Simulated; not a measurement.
Run report: TiO, single-point calculation (part 1 of 3)

- system: TiO (slab, 20 atoms in the cell)
- method: DFT PBE, scalar-relativistic, plane waves, PAW, spin-polarised

The structure derives from an entry of the Crystallography Open Database. It belongs to a series of runs on one base structure; here: the slab alone at its places under the adsorbate. Figures and captions count atoms from 1; the log counts them from 0 in places.

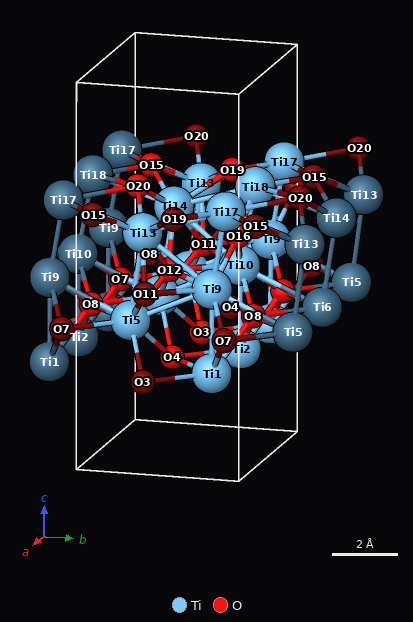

**Figure 1.** The input geometry (ball-and-stick view of the cell of the calculation, with the vacuum cut short, seen slightly off an axis; neighbours outside the cell are drawn fainter; atoms are numbered from 1 in the order of the input). An atom can appear more than once, as a periodic image.

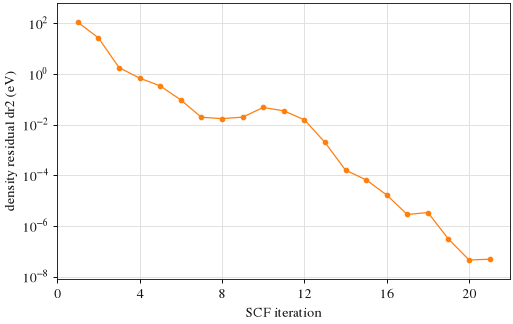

**Figure 2.** Convergence of the self-consistent field: density residual dr2 against the SCF iteration. The residual comes down, with one marked jump up, by a factor of about 2.5, at step 10.

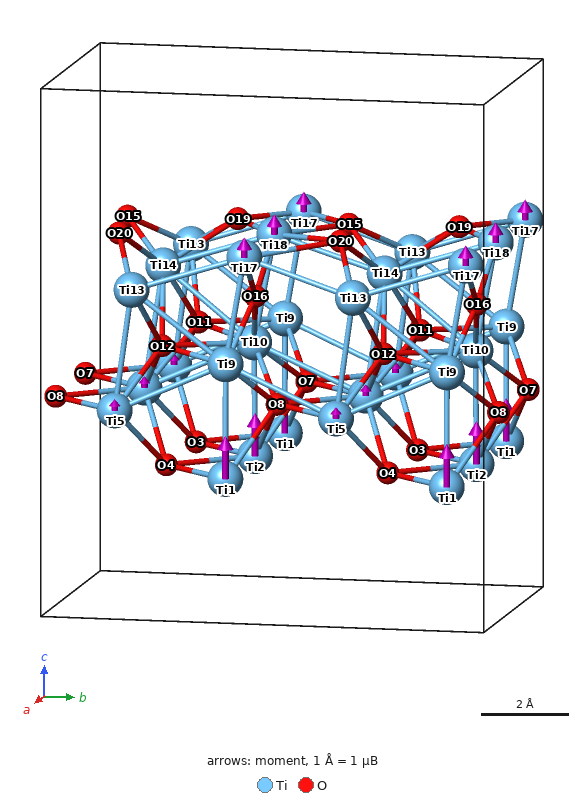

**Figure 3.** Magnetic moments of the sites as pink arrows (ball-and-stick view of the 1 × 2 repeat of the cell, with the vacuum cut short, seen slightly off an axis; atoms are numbered from 1 in the order of the input); small moments hardly show. The run is collinear, so the axis drawn is arbitrary. Site moments: Ti1, Ti2 (1.01 μB); Ti17, Ti18 (0.48 μB); Ti5, Ti6 (0.26 μB); Ti13, Ti14 (0.12 μB); Ti9, Ti10 (−0.06 μB). They are counted near the atoms and needn't add up to the moment of the cell.

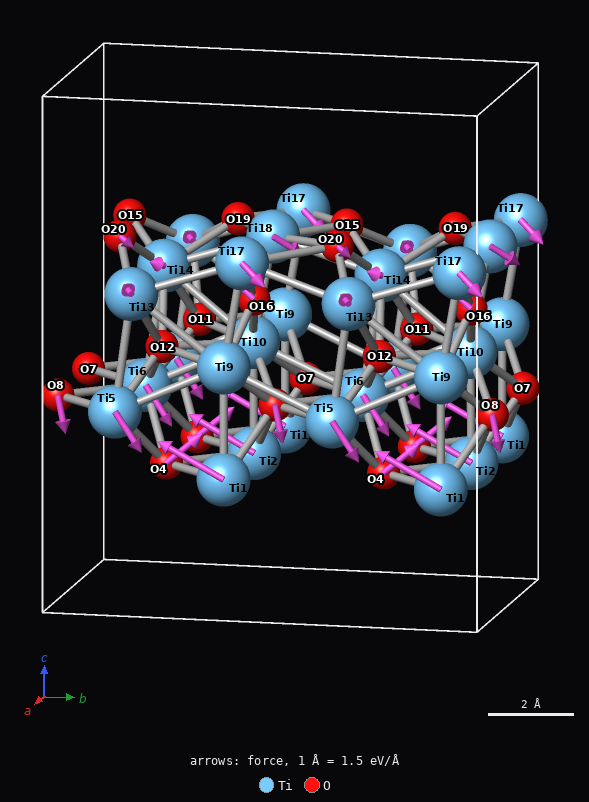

**Figure 4.** Forces on the atoms as pink arrows (ball-and-stick view of the 1 × 2 repeat of the cell, with the vacuum cut short, seen slightly off an axis; atoms are numbered from 1 in the order of the input); the smallest are left out. The largest act on Ti1, Ti2 (2.71 eV/Å); O3 (1.78 eV/Å); Ti5, Ti6 (1.75 eV/Å); O4 (1.72 eV/Å), among others. The geometry is not a stationary point of this energy.

The input and output of the run follow.

Input:
```yaml
crystal:
  lattice:
    - [6.4754, 0.0, 0.0]
    - [0.0, 5.24984375, 0.0]
    - [0.0, 0.0, 24.961997235]
  atoms:
    - { symbol: Ti, position: [0.0, 0.83333333, 0.3405176245], spin: 1.11 }
    - { symbol: Ti, position: [0.5, 0.83333333, 0.3405176245], spin: 1.11 }
    - { symbol: O, position: [0.25, 0.5, 0.3405176245] }
    - { symbol: O, position: [0.75, 0.5, 0.3405176245] }
    - { symbol: Ti, position: [0.0, 0.33333333, 0.4012298813], spin: 0.24 }
    - { symbol: Ti, position: [0.5, 0.33333333, 0.4012298813], spin: 0.24 }
    - { symbol: O, position: [0.25, 0.0, 0.4012298813] }
    - { symbol: O, position: [0.75, 0.0, 0.4012298813] }
    - { symbol: Ti, position: [-0.0105768969, 0.8317200335, 0.4479793269] }
    - { symbol: Ti, position: [0.5105768969, 0.8317200335, 0.4479793269] }
    - { symbol: O, position: [0.25, 0.5110230665, 0.4534252354] }
    - { symbol: O, position: [0.75, 0.4796817909, 0.4525391301] }
    - { symbol: Ti, position: [0.0165945498, 0.4140074173, 0.5160777867] }
    - { symbol: Ti, position: [0.4834054502, 0.4140074173, 0.5160777867] }
    - { symbol: O, position: [0.25, 0.1899480914, 0.5507220867] }
    - { symbol: O, position: [0.75, -0.0977060611, 0.5022163449] }
    - { symbol: Ti, position: [0.0026823665, 0.9197579821, 0.5497260131] }
    - { symbol: Ti, position: [0.4973176335, 0.9197579821, 0.5497260131] }
    - { symbol: O, position: [0.25, 0.6883338025, 0.5521711188] }
    - { symbol: O, position: [0.75, 0.2861829121, 0.5570974383] }
basis:
  ecutwfc: 420.0
  fft_grid_basis: typed
kpoints:
  mp_grid: { grid: [4, 5, 1] }
hamiltonian:
  xc: pbe
  pseudopotentials: { kind: paw }
scf:
  occupations: { method: gaussian, width: 0.05 }
output:
  forces: true
  eigenvalues: true
  populations: true
  write_density: true
  volumetric_format: npy
efield:
  axis: 3
  dipole_correction: true
  ramp_width: 0.04
magnetization:
  spin_polarized: true
```

Run as:
```bash
dft run input.yaml --threads 4 --pin off --max-ram 8847MiB --backend cpu --events-out ev --progress --plain --runs-dir out
```

What the program printed:
```
Engine: dft, x86_64-unknown-linux-gnu
Pseudopotentials: kind: paw
Pseudopotential: Ti, paw, valence charge 12, recommended cutoff 420 eV (normal), Ti.paw
Pseudopotential: O, paw, valence charge 6, recommended cutoff 420 eV (normal), O.paw
Functional definition: PBE
  parameter kappa = 0.804
  parameter beta = 0.06672455060314922
  exchange = pbe_x(kappa = kappa, mu = beta*pi^2/3)
  correlation = pbe_c(beta = beta)
Crystal: 20 atoms, lattice volume = 848.579 Å³
Basis set: ecut = 420 eV, 16595 PW (Γ), exchange–correlation on 90×72×360 points (8 copies of the dense FFT grid, shifted against one another)
Bands: 112, of which v1, the nominal top of the filled ones, is band 90 counted from 1 (89 counted from 0)
Symmetry: 2 space group operations
k-points: 9 of 20 (time reversal used)
Non-local potential: Ti, projectors of the file, l = 0: 3, l = 1: 2, l = 2: 3, l = 3: 1
Non-local potential: O, projectors of the file, l = 0: 2, l = 1: 2, l = 2: 1
PAW form: soft (Blöchl's): semilocal exchange-correlation on the pseudo side does not see the compensation charge
PAW one-centre angular grid: Ti, 590 points (default); XC on 64 Gauss nodes
PAW one-centre angular grid: O, 110 points (default); XC on 64 Gauss nodes
Initial density: superposition of atomic densities (neutral atoms: chi_scale 0, normalization atom)
Starting moments: Σ|m| = 2.7 μB on 4 of 20 sites
Initial wavefunctions: pseudopotential atomic-orbital guess
Functional: x = pbe(κ = 0.804, μ = 0.2195149727645171), c = pbe(β = 0.06672455060314922)
```

A run of the PBE single point behind this (20 atoms in its input) needed 47 s of wall time on 4 threads of AMD EPYC 9R45 (Zen 5), with a peak memory of 2.8 GiB. The host was shared, so the time is rough. The program was a development build.
